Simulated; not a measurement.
Geometry relaxation, with input and output: InP$_{3}$ (part 1 of 2)

- system: InP$_{3}$ (R-3m, 8 atoms in the cell)
- method: DFT LDA, scalar-relativistic, plane waves, PAW, no spin polarisation

The structure derives from an entry of the Crystallography Open Database. It belongs to a series of runs on one base structure; here: cell and atoms relaxed tightly for response. Figures and captions count atoms from 1; the log counts them from 0 in places.

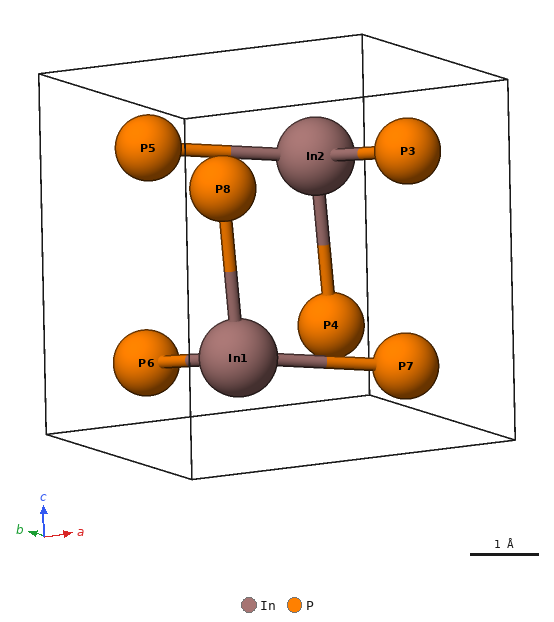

**Figure 1.** The structure as given in the input (ball-and-stick view of the cell of the calculation, seen slightly off an axis; atoms are numbered from 1 in the order of the input). An atom can appear more than once, as a periodic image. Near neighbours in the periodic cell (some may lie outside the picture): In has 6 P at 2.61 to 2.84 Å; P has 2 In at 2.61 to 2.84 Å and 2 P at 2.20 Å.

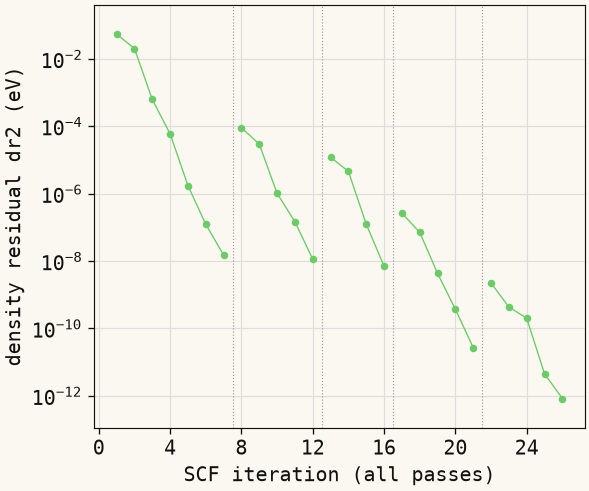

**Figure 2.** Convergence of the self-consistent field: density residual dr2 against the SCF iteration. The dotted lines part the SCF passes of the relaxation: geometry steps, rejected trials and re-solves on a re-selected basis. The 5 passes take 4 to 7 iterations each, 26 in all.

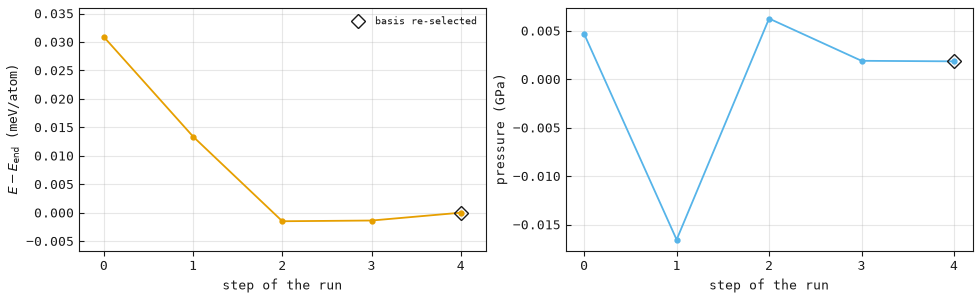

**Figure 3.** Progress of the relaxation, step by step (the first geometry is step 0 here and step 1 in the log). The energy falls by next to nothing (0.0 meV per atom) in 3 geometry steps. Largest force component: 0.025 eV/Å at the start, 0.00078 eV/Å at the end. The pressure goes from 0.00 to 0.00 GPa. No atom moves by more than 0.005 Å relative to the cell. The space group stays R-3m (No. 166). A last SCF at the same geometry on a re-selected plane-wave basis shifts the energy by +0.0 meV per atom.

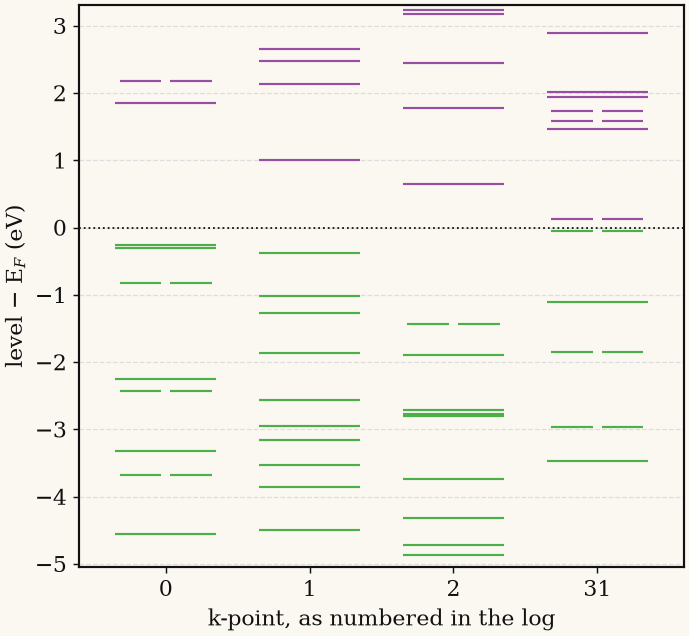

**Figure 4.** Kohn–Sham levels near the Fermi level (dotted) at the few k-points that the log prints; levels within 0.02 eV of each other stand side by side. The system is metallic on the full mesh.

The input and output of the run follow.

**The input**
```yaml
crystal:
  lattice:
    - [3.6889630358, 2.1298238017, 3.2456645785]
    - [-3.6889630358, 2.1298238017, 3.2456645785]
    - [0.0, -4.2596476035, 3.2456645785]
  atoms:
    - { symbol: In, position: [0.2735775053, 0.2735775053, 0.2735775053] }
    - { symbol: In, position: [0.7264224947, 0.7264224947, 0.7264224947] }
    - { symbol: P, position: [0.793941217, 0.2412820278, 0.793941217] }
    - { symbol: P, position: [0.793941217, 0.793941217, 0.2412820278] }
    - { symbol: P, position: [0.2412820278, 0.793941217, 0.793941217] }
    - { symbol: P, position: [0.206058783, 0.7587179722, 0.206058783] }
    - { symbol: P, position: [0.7587179722, 0.206058783, 0.206058783] }
    - { symbol: P, position: [0.206058783, 0.206058783, 0.7587179722] }
basis:
  ecutwfc: 420
kpoints:
  mp_grid: { grid: [6, 6, 6] }
hamiltonian:
  xc: lda
scf:
  occupations: { method: fermi_dirac, width: 0.15 }
output:
  forces: true
  stress: true
  eigenvalues: true
relax:
  adjacent_minimum: "off"
  f_tol: 0.001
  max_steps: 60
  cell: { stress_tol: 0.01 }
```

Launched with:
```bash
dft run input.yaml --threads 4 --pin off --max-ram 12288MiB --backend cpu --events-out ev --progress --plain --runs-dir out
```

**The program's output**
```
band count auto-derived: 37 (N_el = 56.0; filled up to band 28; 36 by the electrons, moments and atoms)
Engine: dft, x86_64-unknown-linux-gnu
Pseudopotentials: kind: paw
Pseudopotential: In, paw, valence charge 13, recommended cutoff 420 eV (normal), In.paw
Pseudopotential: P, paw, valence charge 5, recommended cutoff 420 eV (normal), P.paw
Functional definition: SPW92
  exchange = slater_x
  correlation = pw_c
Crystal: 8 atoms, lattice volume = 153.004 Å³
Basis set: ecut = 420 eV, 2981 PW (Γ)
Bands: 37, of which v1, the nominal top of the filled ones, is band 28 counted from 1 (27 counted from 0)
Symmetry: 12 space group operations
Space group: R-3m (ITA 166), of the structure as read, at distance tolerance 5.3e-5 Å
k-points: 32 of 216
Non-local potential: In, projectors of the file, l = 0: 2, l = 1: 2, l = 2: 2, l = 3: 2
Non-local potential: P, projectors of the file, l = 0: 2, l = 1: 2, l = 2: 2
PAW form: soft (Blöchl's): semilocal exchange-correlation on the pseudo side does not see the compensation charge
PAW frozen core: In, regenerated for the run's functional, and the local potential with it (the file was generated under x = pbe(κ = 0.804, μ = 0.2195149727645171), c = pbe(β = 0.06672455060314922))
PAW frozen core: P, regenerated for the run's functional, and the local potential with it (the file was generated under x = pbe(κ = 0.804, μ = 0.2195149727645171), c = pbe(β = 0.06672455060314922))
PAW one-centre angular grid: In, 590 points (default); XC on 64 Gauss nodes
PAW one-centre angular grid: P, 110 points (default); XC on 64 Gauss nodes
Initial density: superposition of atomic densities (neutral atoms: chi_scale 0, normalization atom), corrected by the library's trained network
Initial wavefunctions: pseudopotential atomic-orbital guess
Functional: x = slater, c = lda
SCF iter   1: F=—  HF=-15271.002980 eV  |F-HF|=—  |Δ(HF+E_count)|=         —  Δρ=6.87e-3  dr2=5.44e-2  ethr=1.77e-3  ⟨swp⟩=9.4  Hψ=6590  notcnv=0
preconditioner: auto → Kerker (q_TF=auto, 2.307 Å⁻¹)  [metal: Δε(μ)=0.041 eV  Ē_g=11.894 eV  σ=0.150 eV  W_gap=0.07  n_scr=26 (ndim 8)  ℏωp=22.5 eV  f_vac=0.000  D(μ)=0.99/eV (n_scr^D=0)]
SCF iter   2: F=—  HF=-15270.993624 eV  |F-HF|=—  |Δ(HF+E_count)|=   9.36e-3  Δρ=3.78e-3  dr2=2.03e-2  ethr=9.71e-5  ⟨swp⟩=2.2  Hψ=1982  notcnv=0
SCF iter   3: F=—  HF=-15270.987443 eV  |F-HF|=—  |Δ(HF+E_count)|=   6.18e-3  Δρ=4.92e-4  dr2=6.25e-4  ethr=3.63e-5  ⟨swp⟩=2.8  Hψ=2039  notcnv=0
SCF iter   4: F=—  HF=-15270.987291 eV  |F-HF|=—  |Δ(HF+E_count)|=   1.52e-4  Δρ=1.45e-4  dr2=5.97e-5  ethr=1.12e-6  ⟨swp⟩=2.5  Hψ=1815  notcnv=0
SCF iter   5: F=—  HF=-15270.987278 eV  |F-HF|=—  |Δ(HF+E_count)|=   1.28e-5  Δρ=3.19e-5  dr2=1.73e-6  ethr=1.07e-7  ⟨swp⟩=2.2  Hψ=1695  notcnv=0
SCF iter   6: F=—  HF=-15270.987278 eV  |F-HF|=—  |Δ(HF+E_count)|=   3.16e-7  Δρ=7.33e-6  dr2=1.23e-7  ethr=3.09e-9  ⟨swp⟩=2.7  Hψ=2088  notcnv=0
SCF iter   7: F=-15270.987278 eV  HF=-15270.987278 eV  |F-HF|=6.92e-9  |Δ(HF+E_count)|=   1.33e-9  Δρ=2.78e-6  dr2=1.50e-8  ethr=1.79e-10  ⟨swp⟩=8.9  Hψ=5602  notcnv=0
SCF 1 converged in 7 iterations: F = -15270.987278 eV  dr2 = 1.50e-8
  greatest PAW one-centre occupation: 0.983 electrons in one spin orbital (limit 2), on the In atom at site 1 (counted from 0), in its partial waves of l = 2
relax step   1: F+E_penalty+E_count = -15270.98727815 eV  Δ(F+E_penalty+E_count) = +0.000e0 eV  max|allowed force component| = 2.519e-2 eV/Å  Δτ_max = 0.0000 Å  P = +0.005 GPa  Ω = 153.004 Å³  (7 SCF iters, dr2 threshold 1.00e-7 eV, accepted)
Crystal: 8 atoms, lattice volume = 152.979 Å³
Initial density: handed on by an earlier stage of this run
Initial wavefunctions: those handed on with the density
iter 1 solved again at ethr=1.56e-7 eV; its pass at ethr=3.10e-3 eV (dr2=8.75e-5 eV) is discarded
SCF iter   1: F=—  HF=-15270.987440 eV  |F-HF|=—  |Δ(HF+E_count)|=         —  Δρ=2.46e-4  dr2=9.04e-5  ethr=1.56e-7  ⟨swp⟩=3.2  Hψ=6261  notcnv=0
preconditioner: auto → Kerker (q_TF=auto, 2.308 Å⁻¹)  [metal: Δε(μ)=0.124 eV  Ē_g=11.885 eV  σ=0.150 eV  W_gap=0.20  n_scr=26 (ndim 8)  ℏωp=22.5 eV  f_vac=0.000  D(μ)=0.99/eV (n_scr^D=0)]
SCF iter   2: F=—  HF=-15270.987426 eV  |F-HF|=—  |Δ(HF+E_count)|=   1.41e-5  Δρ=1.39e-4  dr2=2.97e-5  ethr=1.56e-7  ⟨swp⟩=1.4  Hψ=1331  notcnv=0
SCF iter   3: F=—  HF=-15270.987418 eV  |F-HF|=—  |Δ(HF+E_count)|=   7.73e-6  Δρ=2.05e-5  dr2=1.02e-6  ethr=5.31e-8  ⟨swp⟩=2.1  Hψ=1554  notcnv=0
SCF iter   4: F=—  HF=-15270.987418 eV  |F-HF|=—  |Δ(HF+E_count)|=   3.25e-7  Δρ=7.13e-6  dr2=1.47e-7  ethr=1.82e-9  ⟨swp⟩=2.8  Hψ=2139  notcnv=0
SCF iter   5: F=-15270.987418 eV  HF=-15270.987418 eV  |F-HF|=5.57e-9  |Δ(HF+E_count)|=   3.14e-8  Δρ=1.97e-6  dr2=1.13e-8  ethr=7.08e-11  ⟨swp⟩=8.6  Hψ=5633  notcnv=0
SCF 2 converged in 5 iterations: F = -15270.987418 eV  dr2 = 1.13e-8
relax step   2: F+E_penalty+E_count = -15270.98741795 eV  Δ(F+E_penalty+E_count) = -1.398e-4 eV  max|allowed force component| = 1.310e-2 eV/Å  Δτ_max = 0.0031 Å  P = -0.017 GPa  Ω = 152.979 Å³  energy of the carried Pulay correction = +7.617e-6 eV  (5 SCF iters, dr2 threshold 3.97e-8 eV, accepted)
Crystal: 8 atoms, lattice volume = 152.955 Å³
iter 1 solved again at ethr=2.31e-8 eV; its pass at ethr=3.10e-3 eV (dr2=1.29e-5 eV) is discarded
SCF iter   1: F=—  HF=-15270.987540 eV  |F-HF|=—  |Δ(HF+E_count)|=         —  Δρ=9.07e-5  dr2=1.20e-5  ethr=2.31e-8  ⟨swp⟩=3.3  Hψ=6494  notcnv=0
preconditioner: auto → Kerker (q_TF=auto, 2.308 Å⁻¹)  [metal: Δε(μ)=0.043 eV  Ē_g=11.885 eV  σ=0.150 eV  W_gap=0.07  n_scr=26 (ndim 8)  ℏωp=22.5 eV  f_vac=0.000  D(μ)=0.98/eV (n_scr^D=0)]
SCF iter   2: F=—  HF=-15270.987538 eV  |F-HF|=—  |Δ(HF+E_count)|=   2.09e-6  Δρ=5.41e-5  dr2=4.59e-6  ethr=2.14e-8  ⟨swp⟩=1.0  Hψ=1185  notcnv=0
SCF iter   3: F=—  HF=-15270.987537 eV  |F-HF|=—  |Δ(HF+E_count)|=   1.28e-6  Δρ=7.08e-6  dr2=1.24e-7  ethr=8.19e-9  ⟨swp⟩=2.0  Hψ=1650  notcnv=0
SCF iter   4: F=-15270.987537 eV  HF=-15270.987537 eV  |F-HF|=3.05e-9  |Δ(HF+E_count)|=   2.48e-8  Δρ=1.61e-6  dr2=7.03e-9  ethr=2.66e-11  ⟨swp⟩=8.7  Hψ=5903  notcnv=0
SCF 3 converged in 4 iterations: F = -15270.987537 eV  dr2 = 7.03e-9
relax step   3: F+E_penalty+E_count = -15270.98753667 eV  Δ(F+E_penalty+E_count) = -1.187e-4 eV  max|allowed force component| = 1.358e-3 eV/Å  Δτ_max = 0.0012 Å  P = +0.006 GPa  Ω = 152.955 Å³  energy of the carried Pulay correction = +1.492e-5 eV  (4 SCF iters, dr2 threshold 1.49e-8 eV, accepted)
Crystal: 8 atoms, lattice volume = 152.961 Å³
iter 1 solved again at ethr=4.52e-10 eV; its pass at ethr=3.10e-3 eV (dr2=2.53e-7 eV) is discarded
SCF iter   1: F=—  HF=-15270.987536 eV  |F-HF|=—  |Δ(HF+E_count)|=         —  Δρ=1.32e-5  dr2=2.64e-7  ethr=4.52e-10  ⟨swp⟩=3.3  Hψ=6268  notcnv=0
SCF iter   2: F=—  HF=-15270.987536 eV  |F-HF|=—  |Δ(HF+E_count)|=   6.30e-8  Δρ=6.14e-6  dr2=7.11e-8  ethr=4.52e-10  ⟨swp⟩=3.0  Hψ=2109  notcnv=0
SCF iter   3: F=—  HF=-15270.987536 eV  |F-HF|=—  |Δ(HF+E_count)|=   1.75e-8  Δρ=1.09e-6  dr2=4.30e-9  ethr=1.27e-10  ⟨swp⟩=2.0  Hψ=1992  notcnv=0
SCF iter   4: F=—  HF=-15270.987536 eV  |F-HF|=—  |Δ(HF+E_count)|=  9.39e-10  Δρ=3.36e-7  dr2=3.69e-10  ethr=7.68e-12  ⟨swp⟩=2.1  Hψ=1532  notcnv=0
SCF iter   5: F=-15270.987536 eV  HF=-15270.987536 eV  |F-HF|=1.09e-11  |Δ(HF+E_count)|=  6.73e-11  Δρ=9.69e-8  dr2=2.70e-11  ethr=1.00e-12  ⟨swp⟩=6.0  Hψ=4800  notcnv=0
SCF 4 converged in 5 iterations: F = -15270.987536 eV  dr2 = 2.70e-11
relax step   4: F+E_penalty+E_count = -15270.98753560 eV  Δ(F+E_penalty+E_count) = +1.065e-6 eV  max|allowed force component| = 7.784e-4 eV/Å  Δτ_max = 0.0003 Å  P = +0.002 GPa  Ω = 152.961 Å³  energy of the carried Pulay correction = +1.304e-5 eV  (5 SCF iters, dr2 threshold 1.15e-10 eV, accepted)
Initial wavefunctions: pseudopotential atomic-orbital guess (no wavefunctions were taken with the density)
iter 1 solved again at ethr=5.69e-7 eV; its pass at ethr=3.10e-3 eV (dr2=3.19e-4 eV) is discarded
```

Time and hardware: a run of the LDA cell relaxation behind this (8 atoms in its input) needed 15 s on 4 threads of virtual AMD Turin (Zen 5), with a peak memory of 0.57 GiB. The host was shared with other jobs. The program was a development build.
